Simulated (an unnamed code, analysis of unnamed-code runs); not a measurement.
# The vacancy V_O (F centre) in Li2O (Fm-3m) at charge 0, part 2 of 2

Aim: the structure, spin and electronic states of V_O (F centre) in Li2O (Fm-3m) with charge 0. The model is a cell of 135 host atoms with 1 O taken out.

unnamed code; plane-wave PAW DFT, LDA; relaxation and single points of a defect supercell.

So far: Set-up; Relaxing the atoms, LDA.

### Step 3. Levels and charges at this geometry

Level of this step: plane-wave PAW DFT, LDA; single point of a neutral defect supercell on the structure relaxed with LDA (unnamed code).

This run also reports how far each state near the gap is spread.

q0.point/input.yaml

```yaml
crystal:
  checkpoint: "../q0.relax_smeared.run"
  host: checkpoint
basis:
  ecutwfc: 420
  xc_grid: 2
hamiltonian:
  xc: lda
kpoints:
  mp_grid: { grid: [1, 1, 1] }
scf:
  occupations: { method: fermi_dirac, width: 0.01 }
  max_iter: 100
output:
  forces: true
  eigenvalues: true
  charged_corrections:
    epsilon: 2.93
    static_epsilon: 6.74
    defect_position: [0.333333, 0.666667, 0.6]
  eigenstates: { localisation: true }
  populations: true
  band_densities: [{ bands: [v1, v1] }, { bands: [c1, c1] }]
  write_density: true
  write_potential: true
  volumetric_format: npy
checkpoint:
  write: "../q0.point.run"
  compress: false
  write_wavefunctions: false
  write_every: 100000
```

Started as:

```sh
$ dft run input.yaml --threads 4 --pin off --max-ram 7536MiB --backend cpu --events-out ev --progress --plain --runs-dir out
```

Numbers of over 12 decimals in the logs are rounded to 6 here.

Log:

```text
[...]
crystal.checkpoint: the structure is that of <dir>, a `relax` run, at its step 5: its result, under lda at a charge of 0 e; 134 atoms read, 0 with a starting moment; no density is read with it (checkpoint.read); crystal.structure_sha256 for this input is
[...]
Crystal: 134 atoms, lattice volume = 1020.998 Å³
Basis set: ecut = 420 eV, 19973 PW (Γ), exchange–correlation on 128×128×216 points (8 copies of the dense FFT grid, shifted against one another)
Bands: 401, of which v1, the nominal top of the filled ones, is band 267 counted from 1 (266 counted from 0)
Symmetry: 1 space group operations
[...]
k-points: 1
[...]
SCF iter   1: F=—  HF=-42727.565897 eV  |F-HF|=—  |Δ(HF+E_count)|=         —  Δρ=1.65e-2  dr2=2.73e0  ethr=1.77e-3  ⟨swp⟩=5.0  Hψ=1564  notcnv=0  defer=84
[...]
SCF iter   9: F=-42726.329252 eV  HF=-42726.329252 eV  |F-HF|=3.19e-8  |Δ(HF+E_count)|=   6.98e-8  Δρ=1.85e-6  dr2=3.53e-8  ethr=1.87e-11  ⟨swp⟩=22.0  Hψ=3684  notcnv=0
SCF 1 converged in 9 iterations: F = -42726.329252 eV  dr2 = 3.53e-8
[...]
SCF converged after 9 iterations
Free energy (F): -42726.329252 eV
[...]
Internal energy: -42726.329252 eV  (E = F + TS)
E sigma→0 (E₀):  -42726.329252 eV
Fermi energy:    7.268781 eV
[...]
--- Forces (eV/Å), atoms counted from 1 ---
  atom   1  Li    -0.00138875     0.00134667    -0.00106032
  atom   2  Li    -0.00289835    -0.00145476     0.00293898
  [... 9 atoms left out ...]
  atom  12  O     -0.00038023    -0.00221717     0.00011146
  [... 9 atoms left out ...]
  atom  22  Li     0.00055492     0.00226264    -0.00037764
  [... 2 atoms left out ...]
  atom  25  Li     0.00294921     0.00216581    -0.00156564
  [... 11 atoms left out ...]
  atom  37  Li     0.00311700    -0.00193783    -0.00093819
  [... 3 atoms left out ...]
  atom  41  Li    -0.00040948     0.00013830     0.00071760
  [... 15 atoms left out ...]
  atom  57  O     -0.00062260     0.00108725     0.00254870
  [... 9 atoms left out ...]
  atom  67  Li    -0.00029466     0.00090950     0.00298665
  [... 3 atoms left out ...]
  atom  71  Li     0.00247020    -0.00080689     0.00218894
  [... 11 atoms left out ...]
  atom  83  Li     0.00528770     0.00179527    -0.00283699
  [... 2 atoms left out ...]
  atom  86  Li    -0.00387673    -0.00382308    -0.00441553
  [... 48 atoms left out ...]
  max |Σ_I F_I| component: 5.74e-6 eV/Å
--- Band table (eV) ---
[...]
--- Löwdin populations: 134 sites ---
  site symbol       q [e]
     0     Li      2.2779
     1     Li      2.2777
  [... 9 atoms left out ...]
    11      O      7.2847
  [... 9 atoms left out ...]
    21     Li      2.3927
  [... 2 atoms left out ...]
    24     Li      2.3746
  [... 11 atoms left out ...]
    36     Li      2.3926
  [... 3 atoms left out ...]
    40     Li      2.3911
  [... 15 atoms left out ...]
    56      O      7.2847
  [... 9 atoms left out ...]
    66     Li      2.3927
  [... 3 atoms left out ...]
    70     Li      2.3907
  [... 11 atoms left out ...]
    82     Li      2.3727
  [... 2 atoms left out ...]
    85     Li      2.3909
  [... 48 atoms left out ...]
  spilling = 0.014441 (of n_electrons = 534.000000)
--- Band densities, each state counted as filled ---
  window                                       electrons  max residual (eV)  cut levels
  bands: [v1, v1]                               2.000000            8.0e-10           0
  bands: [c1, c1]                               2.000000             1.1e-4           0
```

Elapsed: 9.3 s, on 4 threads of Intel Xeon 6975P-C (Granite Rapids), shared host; peak memory 1.5 GiB.

Reading the cycles: dr2 is the Hartree energy of the density residual (eV), the measure of convergence; HF is the Harris–Foulkes estimate of the energy, which meets the free energy F at convergence.

States next to the filling edge at the first k-point, on the run's own zero (eigenstates.tsv). The participation number counts the atoms that a state is spread over, of 134; bands count from 0.

| spin | band | energy (eV) | occupation | participation | largest share on | share |
| --- | --- | --- | --- | --- | --- | --- |
| both | 261 | 2.868 | 2.00 | 40.1 | O104 | 0.04 |
| both | 262 | 2.868 | 2.00 | 40.2 | O60 | 0.04 |
| both | 263 | 3.038 | 2.00 | 50.9 | O63 | 0.03 |
| both | 264 | 3.038 | 2.00 | 50.6 | O33 | 0.03 |
| both | 265 | 3.038 | 2.00 | 54.1 | O27 | 0.03 |
| both | 266 | 5.913 | 2.00 | 12.0 | Li37 | 0.10 |
| both | 267 | 8.624 | 0.00 | 95.2 | Li25 | 0.03 |
| both | 268 | 8.746 | 0.00 | 112.6 | Li96 | 0.02 |
| both | 269 | 8.822 | 0.00 | 101.8 | Li22 | 0.02 |
| both | 270 | 8.826 | 0.00 | 109.8 | Li94 | 0.02 |
| both | 271 | 8.837 | 0.00 | 107.5 | Li94 | 0.02 |

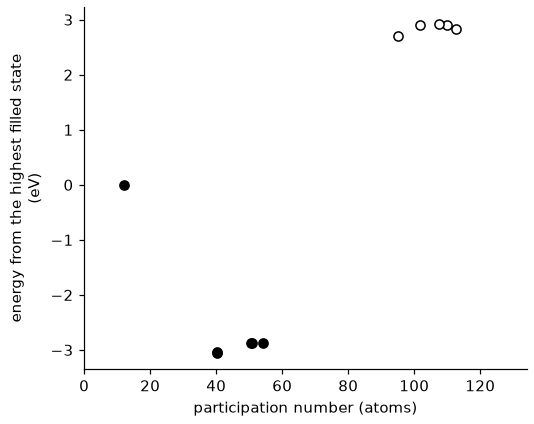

States next to the filling edge at the first k-point: energy against spread. Filled marks are occupied, open marks empty.

Under LDA at the zone centre alone, the highest filled state is spread over 12 of 134 atoms, and the lowest empty one, 2.71 eV above it, is spread over 95 of 134 atoms.

Valence electrons by atom (Löwdin), nearest atoms first, with the excess over far atoms of the same element, which can also hold differences between inequivalent host sites (the log counts sites from 0):

| atom | distance from the centre (Å) | electrons | excess |
| --- | --- | --- | --- |
| Li25 | 2.02 | 2.375 | 0.096 |
| Li37 | 2.03 | 2.393 | 0.114 |
| Li41 | 2.03 | 2.391 | 0.112 |
| Li86 | 2.03 | 2.391 | 0.112 |
| Li67 | 2.03 | 2.393 | 0.114 |
| Li22 | 2.03 | 2.393 | 0.114 |
| Li71 | 2.04 | 2.391 | 0.112 |
| Li83 | 2.04 | 2.373 | 0.094 |

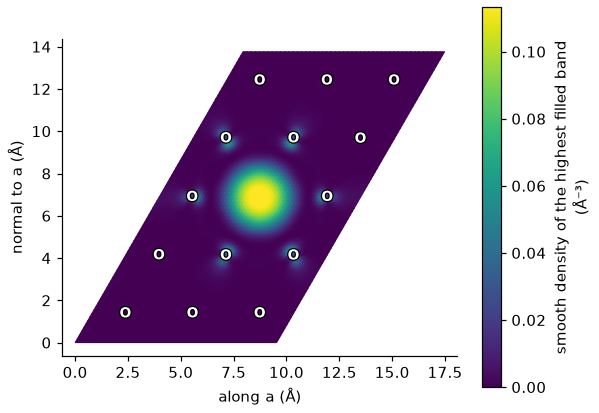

Smooth density of the highest filled band in the ac plane at fractional y = 0.667, through the centre, with atoms of O within 0.45 Å of it.

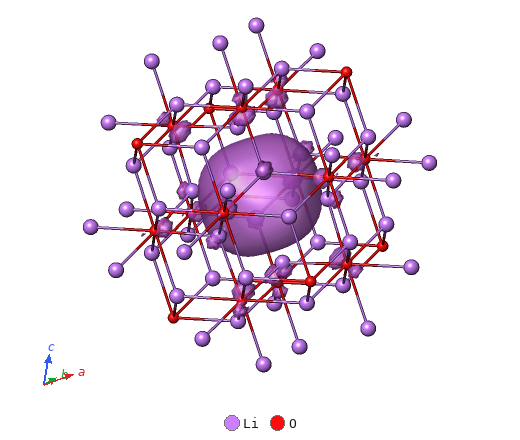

Surface of smooth density of the highest filled band = 0.021 Å⁻³, which holds about 70 % of the integral of its size. Atoms within 5.5 Å of the centre are drawn.

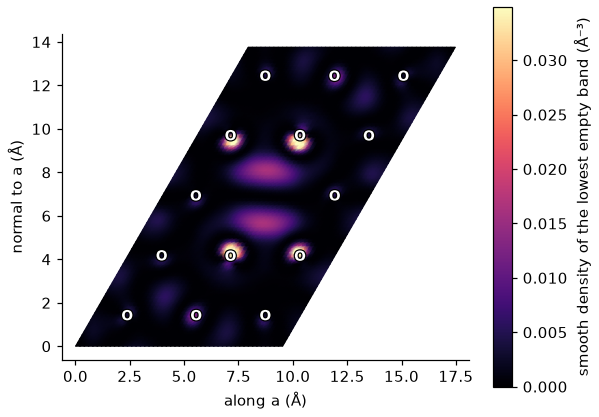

Smooth density of the lowest empty band in the ac plane at fractional y = 0.667, through the centre, with atoms of O within 0.45 Å of it.

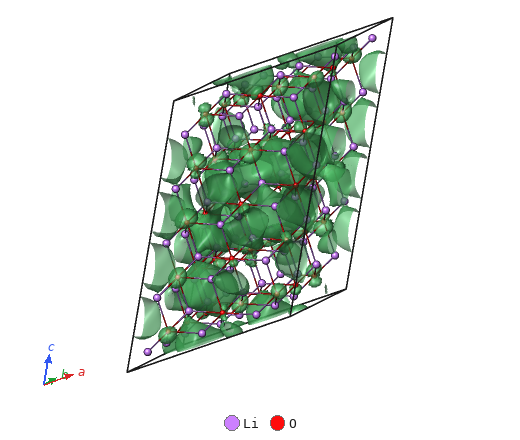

Surface of smooth density of the lowest empty band = 0.0029 Å⁻³, which holds about 70 % of the integral of its size.

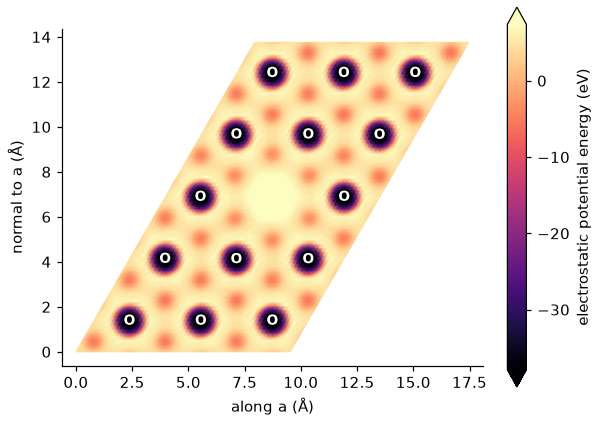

Electrostatic potential energy in the ac plane at fractional y = 0.667, through the centre, with atoms of O within 0.45 Å of it. With pseudopotentials it is smooth inside the atoms' cores, unlike the true potential.

From the caveats of place-levels on the LDA run of this state at the zone centre alone, each cut to its opening words:

- charge 0: its only k-point is the zone centre, where a defect's energies can be off by tenths of an eV or more

### Step 4. Results

| Item | Value |
| --- | --- |
| charge | 0 |
| total moment | none, the run has no spin polarisation |
| energy gained in the first finished relaxation of this state as set up | 1.47 eV, from the randomly displaced start |
| largest displacement from the ideal sites | 0.09 Å |
| atoms nearest to the centre | Li 2.02, Li 2.03, Li 2.03, Li 2.03, Li 2.03, Li 2.03, Li 2.04, Li 2.04 Å |
| highest filled state at the first k-point | spread over 12 of 134 atoms |
| lowest empty state at the first k-point | 2.71 eV above it, spread over 95 of 134 atoms |

In words: At charge 0 the cell relaxes by 1.47 eV from its start (a figure that depends in part on that start) in its first finished relaxation; after the last one (LDA) atoms stand up to 0.09 Å from the ideal sites; at the first k-point the highest filled state is spread over 12 of 134 atoms and the lowest empty one lies 2.71 eV above it. place-levels (LDA) holds charge 0 at 0 μB, and puts (+1/0) at 2.51 eV above the valence top, with a gap of 4.96 eV. The energy fell by 1.474 eV from the randomly displaced start; against the sites as typed, Li86 ends farthest off, by 0.09 Å, once the mean shift is taken out. What this leaves open: sampling at the zone centre alone can move energies of charged and open-shell states by tenths of an eV or more in cells of this size; LDA makes the gap too small and tends to spread out bound carriers.

[Logs are printed without paths, hosts, clocks, repeated set-up lines and the standing remarks that a program may print on its own settings, such as how far it seeks lower states.]

[Hosts, paths, dates, database ids (printed as entryN), source tags and the programs' standing remarks are cut or masked in the printed files.]

[A defect's name tells the site on which it was built; relaxed atoms can leave that site.]

[For some hosts the program warned that the k-mesh of the response run may be too coarse for force constants and the static dielectric constant; such warnings are not shown here.]
